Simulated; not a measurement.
## Moving the knobs of a GW run on SiO2 (Stishovite)

Aim: change settings of a G0W0 run on SiO2 (Stishovite) and see what moves.

Program: an electronic-structure code. Level of theory: G0W0 on PBE, plane waves, PAW; PAW set soft_1. Results are calculated unless marked as measured.

## 1. The starting structure

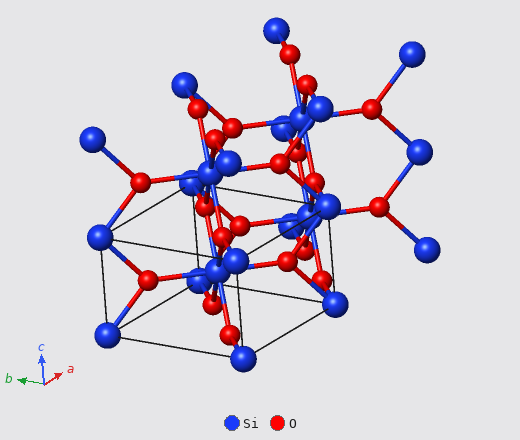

Start, viewed from a free direction; silicon blue, oxygen red. 2×1×2 cells are drawn. Some periodic images of atoms are drawn too.

Structure file:

```cif
data_structure
_symmetry_space_group_name_H-M 'P 1'
_symmetry_Int_Tables_number 1
_cell_length_a 4.1773
_cell_length_b 4.1773
_cell_length_c 2.6652
_cell_angle_alpha 90.000
_cell_angle_beta 90.000
_cell_angle_gamma 90.000
_cell_volume 46.51
loop_
_atom_site_label
_atom_site_type_symbol
_atom_site_fract_x
_atom_site_fract_y
_atom_site_fract_z
_atom_site_occupancy
Si1 Si 0.00000 0.00000 0.00000 1
Si2 Si 0.50000 0.50000 0.50000 1
O3 O 0.30590 0.30590 0.00000 1
O4 O 0.19410 0.80590 0.50000 1
O5 O 0.69410 0.69410 0.00000 1
O6 O 0.80590 0.19410 0.50000 1
```

The cell and positions come from the Crystallography Open Database and are kept as given unless a step says otherwise.

## 2. The base run: 4×4×6 mesh, 105 empty bands, screening to 100 eV, PAW set soft_1 files

Now the one-shot GW correction: screening in the RPA, then the self-energy of the levels asked for. This step takes PAW set soft_1 files.

input.yaml

```yaml
crystal:
  lattice:
    - [4.1773, 0.0, 0.0]
    - [0.0, 4.1773, 0.0]
    - [0.0, 0.0, 2.6652]
  atoms:
    - { symbol: Si, position: [0.0, 0.0, 0.0] }
    - { symbol: Si, position: [0.5, 0.5, 0.5] }
    - { symbol: O, position: [0.3059, 0.3059, 0.0] }
    - { symbol: O, position: [0.1941, 0.8059, 0.5] }
    - { symbol: O, position: [0.6941, 0.6941, 0.0] }
    - { symbol: O, position: [0.8059, 0.1941, 0.5] }
kpoints:
  mp_grid: { grid: [4, 4, 6] }
hamiltonian:
  xc: pbe
  pseudopotentials: { kind: paw, paw: { folder: soft_1 } }
scf:
  occupations: { method: fixed }
gw:
  n_empty_bands: 105
  ecut_chi: 100
  qp_bands: [v2, c2]
  qp_kpoints: band_edges
  screening: { model: contour_deformation }
```

On the command line:

```bash
dft run input.yaml --threads 2 --pin off --max-ram 73728MiB --backend cuda --events-out ev --progress --plain --runs-dir out --devices 1 --max-vram 13GiB
```

Numbers of over 12 decimals in the logs are rounded to 6 here.

What it wrote:

```text
GPUs: using 1 of 1 available (devices: 1).
Engine: dft, x86_64-unknown-linux-gnu
Pseudopotentials: kind: paw
Pseudopotential: Si, paw, valence charge 4, recommended cutoff 420 eV (normal), soft_1/Si.paw
Pseudopotential: O, paw, valence charge 6, recommended cutoff 420 eV (normal), soft_1/O.paw
Functional definition: PBE
  parameter kappa = 0.804
  parameter beta = 0.066725
  exchange = pbe_x(kappa = kappa, mu = beta*pi^2/3)
  correlation = pbe_c(beta = beta)
device memory: the entry about to start is reckoned to put 0.6 GiB on a device that reports 73.4 GiB free (of which the cap on the GPU budget leaves the run 13.0 GiB)
GPU FFT provider: cuFFT
GPU libraries: cuBLAS 13.8.2, cuFFT 12.4.0, cuSOLVER 12.3.4
Crystal: 6 atoms, lattice volume = 46.507 Å³
Basis set: ecut = 420 eV, 913 PW (Γ)
Bands: 22, of which v1, the nominal top of the filled ones, is band 16 counted from 1 (15 counted from 0)
Symmetry: 16 space group operations
Space group: P42/mnm (ITA 136), of the structure as read, at distance tolerance 3.6e-5 Å
k-points: 24 of 96
Non-local potential: Si, projectors of the file, l = 0: 2, l = 1: 2, l = 2: 1
Non-local potential: O, projectors of the file, l = 0: 2, l = 1: 2, l = 2: 1
PAW form: soft (Blöchl's): semilocal exchange-correlation on the pseudo side does not see the compensation charge
PAW one-centre angular grid: Si, 110 points (default); XC on 64 Gauss nodes
PAW one-centre angular grid: O, 110 points (default); XC on 64 Gauss nodes
Initial density: superposition of atomic densities (chi_scale 0.1, normalization cell, long waves kept (reshape's long-wave potential 0.00 eV rms))
Initial wavefunctions: pseudopotential atomic-orbital guess
GPU buffer pool allocated for 16200 grid points (all kernels)
GPU transforms: local potential and band sums: pruned to the plane-wave sphere, on 27×27×18
Functional: x = pbe(κ = 0.804, μ = 0.219515), c = pbe(β = 0.066725)
SCF iter   1: F=—  HF=-3549.223019 eV  |F-HF|=—  |Δ(HF+E_count)|=         —  Δρ=1.50e-1  dr2=8.34e0  ethr=3.10e-3  ⟨swp⟩=4.2  Hψ=2371  notcnv=0  defer=95
preconditioner: auto → none  [insulator: Δε(μ)=6.760 eV  Ē_g=19.708 eV  n_scr=10 (ndim 8)  ℏωp=30.8 eV  f_vac=0.000  ε∞_Penn≈3.4]
SCF iter   2: F=—  HF=-3547.098058 eV  |F-HF|=—  |Δ(HF+E_count)|=    2.12e0  Δρ=6.51e-2  dr2=7.17e-1  ethr=3.10e-3  ⟨swp⟩=3.5  Hψ=1361  notcnv=0  defer=85
SCF iter   3: F=—  HF=-3546.955035 eV  |F-HF|=—  |Δ(HF+E_count)|=   1.43e-1  Δρ=2.38e-2  dr2=9.28e-2  ethr=2.24e-3  ⟨swp⟩=2.8  Hψ=1075  notcnv=0  defer=94
SCF iter   4: F=—  HF=-3546.986351 eV  |F-HF|=—  |Δ(HF+E_count)|=   3.13e-2  Δρ=1.61e-3  dr2=5.95e-4  ethr=2.90e-4  ⟨swp⟩=2.0  Hψ=546  notcnv=0  defer=96
[...]
E_xc         = -405.765658
  E_vxc        = -470.517031  (∫ρ·V_xc dr)
  E_paw        = -1678.690174  (= ΣΔE_a)
  E_vpaw       = -182.668987  (= ΣTr[D̂ρ^β])
  E_aug_tail   = 0.003176  (compensation charges beyond the density's cutoff)
  E_ewald      = -1740.190554
  E_smearing   = -0.000000  (= −TS)
  E_closure    = -0.000000  (closes the sum)
  Σ components = -3546.986789   (vs F -3546.986789, Δ=0.00e0)
--- Band table (eV; the first three rows and the last of 24) ---
  k-point 0: bands = [... 12 lower, 8.0623, 9.6842, 9.6842, 10.5688, 16.2122, 17.3228, 19.1131, 19.1131, ... 2 higher]
  k-point 1: bands = [... 12 lower, 6.9345, 9.4086, 9.4086, 10.2269, 17.3567, 19.1127, 20.5867, 20.5867, ... 2 higher]
  k-point 2: bands = [... 12 lower, 5.8556, 8.5893, 8.5893, 9.1392, 18.5857, 20.9556, 21.4025, 22.9259, ... 2 higher]
  k-point 23: bands = [... 12 lower, 8.8069, 8.8069, 9.0087, 9.0087, 17.7922, 17.7922, 21.6238, 21.6238, ... 2 higher]
--- G₀W₀: contour deformation, 5 samples at zero and on the imaginary axis and 2 off it, 96 q-points, 105 empty bands' worth ---
  eigenvalues of the whole cell's RPA ε∞ on this k-mesh (on a slab, of 1 + 4πα/V) = 3.2620, 3.2620, 3.4269; static W/v taken at q = 0 is 0.301278
  bands read: the sum over 121 bands ends inside a degenerate multiplet in 15 slots, whose members it reads at an even weight; the widest, k=0: bands 121 to 122 (counted from 1) at 1/2 each
  gw.qp_kpoints: band_edges: 5 of 24 stored k-points solved, in 1 pass; an edge of the gap read off the rows below is read off those points alone
    valence top: of the k-points left out ik 5 came nearest to being solved in a further pass, in band 16 (counted from 1, as in the quasiparticle table): it holds the edge there only if its correction is more favourable than any solved in that band by at least 0.597 eV; those differ by 0.367 eV
    conduction bottom: of the k-points left out ik 12 came nearest to being solved in a further pass, in band 17 (counted from 1, as in the quasiparticle table): it holds the edge there only if its correction is more favourable than any solved in that band by at least 1.178 eV; those differ by 0.217 eV
    ik  band        ε_KS         Σx   Σc(E_QP)       V_xc       Z   E_QP_lin       E_QP  E_QP is
     0    15      9.6842   -27.7919     4.7084   -22.0665  0.8177     8.6612     8.6671  root
     0    16     10.5688   -28.2711     4.9705   -22.2771  0.8154     9.5392     9.5453  root
     0    17     16.2122   -13.8563    -4.3026   -19.8468  0.8492    17.9122    17.9001  root
     0    18     17.3228    -7.7707    -4.4382   -13.6044  0.8627    18.7266    18.7183  root
     1    15      9.4086   -27.5900     4.7529   -21.7646  0.8168     8.3293     8.3361  root
     1    16     10.2269   -27.9564     4.9977   -21.8640  0.8148     9.1250     9.1322  root
     1    17     17.3567   -14.1979    -4.3605   -20.4636  0.8435    19.2785    19.2619  root
     1    18     19.1127    -9.3465    -4.6275   -15.7088  0.8505    20.8625    20.8475  root
[...]
23    15      9.0087   -27.4414     5.1419   -21.0296  0.8109     7.7281     7.7388  root
    23    16      9.0087   -27.4414     5.1419   -21.0296  0.8109     7.7281     7.7388  root
    23    17     17.7922   -11.8238    -4.4493   -18.1036  0.8505    19.6380    19.6228  root
    23    18     17.7922   -11.8238    -4.4493   -18.1036  0.8505    19.6380    19.6228  root
[key lines of the parts left out:]
SCF converged after 7 iterations
Free energy (F): -3546.986789 eV
Fermi energy:    10.568797 eV
```

Run time: 13 s. Hardware: 1 × NVIDIA H100 80GB HBM3 (shared by 6 runs) with 2 threads of AMD EPYC 7R13 (Zen 3), shared host; peak memory 1.1 GiB.

Reading the cycles: dr2 is the Hartree energy of the density residual (eV), the measure of convergence; HF is the Harris–Foulkes estimate of the energy, which meets the free energy F at convergence.

Numbers from this step:

```
bands summed                                 : 121
RPA ε∞ on this mesh (eigenvalues)            : 3.262, 3.262, 3.427
plane waves in the screening matrix          : 105
q-points in the mesh                         : 96
G0W0 gap on the mesh                         : 8.355 eV
k of the valence top                         : 0, 0, 0
k of the conduction bottom                   : 0, 0, 0
starting gap on the mesh                     : 5.643 eV
Z at the valence top                         : 0.8154
Z at the conduction bottom                   : 0.8492
least direct G0W0 gap on the computed points : 8.355 eV
```

The gap on the mesh goes from 5.64 eV to 8.35 eV, a correction of +2.71 eV. Between the two edge states, bare exchange in place of the xc potential would open the gap by 11.98 eV, and correlation takes back 9.27 eV.

## 3. Variant: larger pair-density box

Edit input.yaml of step 2 so:

```diff
@@ -25 +25,2 @@
   screening: { model: contour_deformation }
+  ecutfock_ratio: 2
```

What it wrote:

```text
GPUs: using 1 of 1 available (devices: 1).
[...]
GPU FFT provider: cuFFT
GPU libraries: cuBLAS 13.8.2, cuFFT 12.4.0, cuSOLVER 12.3.4
Crystal: 6 atoms, lattice volume = 46.507 Å³
Basis set: ecut = 420 eV, 913 PW (Γ)
Bands: 22, of which v1, the nominal top of the filled ones, is band 16 counted from 1 (15 counted from 0)
[... 1 set-up line as in the run before ...]
[...]
k-points: 24 of 96
[...]
GPU buffer pool allocated for 16200 grid points (all kernels)
[...]
SCF iter   1: F=—  HF=-3549.223019 eV  |F-HF|=—  |Δ(HF+E_count)|=         —  Δρ=1.50e-1  dr2=8.34e0  ethr=3.10e-3  ⟨swp⟩=4.2  Hψ=2371  notcnv=0  defer=95
[...]
SCF iter   7: F=-3546.986789 eV  HF=-3546.986789 eV  |F-HF|=1.00e-9  |Δ(HF+E_count)|=   5.33e-8  Δρ=3.31e-6  dr2=4.11e-9  ethr=3.13e-10  ⟨swp⟩=9.7  Hψ=2252  notcnv=0
SCF 1 converged in 7 iterations: F = -3546.986789 eV  dr2 = 4.11e-9
[...]
NSCF: frozen V_eff on 24 k-points, pencils in batches of 32, up to order 88
[...]
NSCF: frozen V_eff on 24 k-points
G₀W₀ screening: q 1/24
[... further progress lines ...]
SCF converged after 7 iterations
Free energy (F): -3546.986789 eV
[...]
Internal energy: -3546.986789 eV  (E = F + TS)
E sigma→0 (E₀):  -3546.986789 eV
Fermi energy:    10.568797 eV
[...]
--- Band table (eV; the first three rows and the last of 24) ---
  k-point 0: bands = [... 12 lower, 8.0623, 9.6842, 9.6842, 10.5688, 16.2122, 17.3228, 19.1131, 19.1131, ... 2 higher]
  k-point 1: bands = [... 12 lower, 6.9345, 9.4086, 9.4086, 10.2269, 17.3567, 19.1127, 20.5867, 20.5867, ... 2 higher]
  k-point 2: bands = [... 12 lower, 5.8556, 8.5893, 8.5893, 9.1392, 18.5857, 20.9556, 21.4025, 22.9259, ... 2 higher]
  k-point 23: bands = [... 12 lower, 8.8069, 8.8069, 9.0087, 9.0087, 17.7922, 17.7922, 21.6238, 21.6238, ... 2 higher]
[...]
0    15      9.6842   -27.7919     4.7084   -22.0665  0.8177     8.6612     8.6671  root
     0    16     10.5688   -28.2711     4.9705   -22.2771  0.8154     9.5392     9.5453  root
     0    17     16.2122   -13.8563    -4.3026   -19.8468  0.8492    17.9122    17.9001  root
     0    18     17.3228    -7.7707    -4.4382   -13.6044  0.8627    18.7266    18.7183  root
     1    15      9.4086   -27.5900     4.7529   -21.7646  0.8168     8.3293     8.3361  root
     1    16     10.2269   -27.9564     4.9977   -21.8640  0.8148     9.1250     9.1322  root
     1    17     17.3567   -14.1979    -4.3605   -20.4636  0.8435    19.2785    19.2619  root
     1    18     19.1127    -9.3465    -4.6275   -15.7088  0.8505    20.8625    20.8475  root
[...]
23    15      9.0087   -27.4414     5.1419   -21.0296  0.8109     7.7281     7.7388  root
    23    16      9.0087   -27.4414     5.1419   -21.0296  0.8109     7.7281     7.7388  root
    23    17     17.7922   -11.8238    -4.4493   -18.1036  0.8505    19.6380    19.6228  root
    23    18     17.7922   -11.8238    -4.4493   -18.1036  0.8505    19.6380    19.6228  root
```

The job ended after 16 s (1 × NVIDIA H100 80GB HBM3 (shared by 6 runs) with 2 threads; peak memory 1.1 GiB).

The G0W0 gap on the mesh is 8.355 eV.

Against the base:

```
       setting  base  variant
ecutfock ratio     -        2
```

```
                                    quantity  variant   base
                    starting gap on the mesh    5.643  5.643
                        G0W0 gap on the mesh    8.355  8.355
least direct G0W0 gap on the computed points    8.355  8.355
                        Z at the valence top    0.815  0.815
                  Z at the conduction bottom    0.849  0.849
```

## 4. Variant: guard bands

Edit input.yaml of step 3 so:

```diff
@@ -20,4 +20,4 @@
 gw:
-  n_empty_bands: 105
-  ecut_chi: 100
+  n_empty_bands: 75
+  ecut_chi: 80
   qp_bands: [v2, c2]
@@ -25,2 +25,2 @@
   screening: { model: contour_deformation }
-  ecutfock_ratio: 2
+  n_guard_bands: 12
```

What it wrote:

```text
GPUs: using 1 of 1 available (devices: 1).
[...]
GPU FFT provider: cuFFT
GPU libraries: cuBLAS 13.8.2, cuFFT 12.4.0, cuSOLVER 12.3.4
Crystal: 6 atoms, lattice volume = 46.507 Å³
Basis set: ecut = 420 eV, 913 PW (Γ)
Bands: 22, of which v1, the nominal top of the filled ones, is band 16 counted from 1 (15 counted from 0)
[... 1 set-up line as in the run before ...]
[...]
k-points: 24 of 96
[...]
GPU buffer pool allocated for 16200 grid points (all kernels)
[...]
SCF iter   1: F=—  HF=-3549.223019 eV  |F-HF|=—  |Δ(HF+E_count)|=         —  Δρ=1.50e-1  dr2=8.34e0  ethr=3.10e-3  ⟨swp⟩=4.2  Hψ=2371  notcnv=0  defer=95
[...]
SCF iter   7: F=-3546.986789 eV  HF=-3546.986789 eV  |F-HF|=1.00e-9  |Δ(HF+E_count)|=   5.33e-8  Δρ=3.31e-6  dr2=4.11e-9  ethr=3.13e-10  ⟨swp⟩=9.7  Hψ=2252  notcnv=0
SCF 1 converged in 7 iterations: F = -3546.986789 eV  dr2 = 4.11e-9
[...]
G₀W₀ screening: q 1/24
[... further progress lines ...]
SCF converged after 7 iterations
Free energy (F): -3546.986789 eV
[...]
Internal energy: -3546.986789 eV  (E = F + TS)
E sigma→0 (E₀):  -3546.986789 eV
Fermi energy:    10.568797 eV
[...]
--- Band table (eV; the first three rows and the last of 24) ---
  k-point 0: bands = [... 12 lower, 8.0623, 9.6842, 9.6842, 10.5688, 16.2122, 17.3228, 19.1131, 19.1131, ... 2 higher]
  k-point 1: bands = [... 12 lower, 6.9345, 9.4086, 9.4086, 10.2269, 17.3567, 19.1127, 20.5867, 20.5867, ... 2 higher]
  k-point 2: bands = [... 12 lower, 5.8556, 8.5893, 8.5893, 9.1392, 18.5857, 20.9556, 21.4025, 22.9259, ... 2 higher]
  k-point 23: bands = [... 12 lower, 8.8069, 8.8069, 9.0087, 9.0087, 17.7922, 17.7922, 21.6238, 21.6238, ... 2 higher]
[...]
0    15      9.6842   -27.7919     4.8447   -22.0665  0.8200     8.7990     8.8035  root
     0    16     10.5688   -28.2711     5.0907   -22.2771  0.8180     9.6607     9.6655  root
     0    17     16.2122   -13.8563    -4.2407   -19.8468  0.8518    17.9753    17.9620  root
     0    18     17.3228    -7.7707    -4.3192   -13.6044  0.8637    18.8472    18.8373  root
     1    15      9.4086   -27.5900     4.8850   -21.7646  0.8190     8.4629     8.4681  root
     1    16     10.2269   -27.9564     5.1141   -21.8640  0.8172     9.2428     9.2486  root
     1    17     17.3567   -14.1979    -4.2623   -20.4636  0.8461    19.3788    19.3600  root
     1    18     19.1127    -9.3465    -4.4852   -15.7088  0.8521    21.0077    20.9899  root
[...]
23    15      9.0087   -27.4414     5.2460   -21.0296  0.8130     7.8339     7.8429  root
    23    16      9.0087   -27.4414     5.2460   -21.0296  0.8130     7.8339     7.8429  root
    23    17     17.7922   -11.8238    -4.3288   -18.1036  0.8525    19.7608    19.7432  root
    23    18     17.7922   -11.8238    -4.3288   -18.1036  0.8525    19.7608    19.7432  root
```

The job ended after 9.4 s (1 × NVIDIA H100 80GB HBM3 (shared by 6 runs) with 2 threads; peak memory 1 GiB).

The G0W0 gap on the mesh is 8.296 eV.

Against the base:

```
              setting  base  variant
          empty bands   105       75
screening cutoff (eV)   100       80
        n guard bands     -       12
```

```
                                    quantity  variant   base
                    starting gap on the mesh    5.643  5.643
                        G0W0 gap on the mesh    8.296  8.355
least direct G0W0 gap on the computed points    8.296  8.355
                        Z at the valence top    0.818  0.815
                  Z at the conduction bottom    0.852  0.849
```

## 5. What came out

```json
{
 "base": "8.35 eV, 13 s",
 "larger pair-density box": "8.35 eV, 16 s",
 "guard bands": "8.30 eV, 9.4 s"
}
```

Larger pair-density box: the gap moves by +0.00 eV. Guard bands: the gap moves by −0.06 eV. The variant differs from the base in empty bands, screening cutoff and n guard bands together, so the change can't be laid to one of them. All runs here use a coarse mesh and modest cutoffs; they test settings and are not final values. The 4×4×6 mesh is coarse for this cell (its supercell is 16 Å along the shortest edge). The RPA ε∞ on it, from the PBE start, is 3.26 and 3.43; such meshes misread the long-range screening, most where the gap is narrow.

[Paths, hosts, dates, memory and timing lines, banners, echoed tables and standing remarks are left out of the program output.]

[Logs are printed without paths, hosts, clocks, repeated set-up lines and the standing remarks that a program may print on its own settings, such as how far it seeks lower states.]

[Runs of the session that timed out or met a known fault of the program may be left out.]

[Cells called generated may have been cut or substituted from an entry of the Crystallography Open Database or the Materials Project.]

[Hosts, paths, dates, database ids (printed as entryN), source tags and the programs' standing remarks are cut or masked in the printed files.]
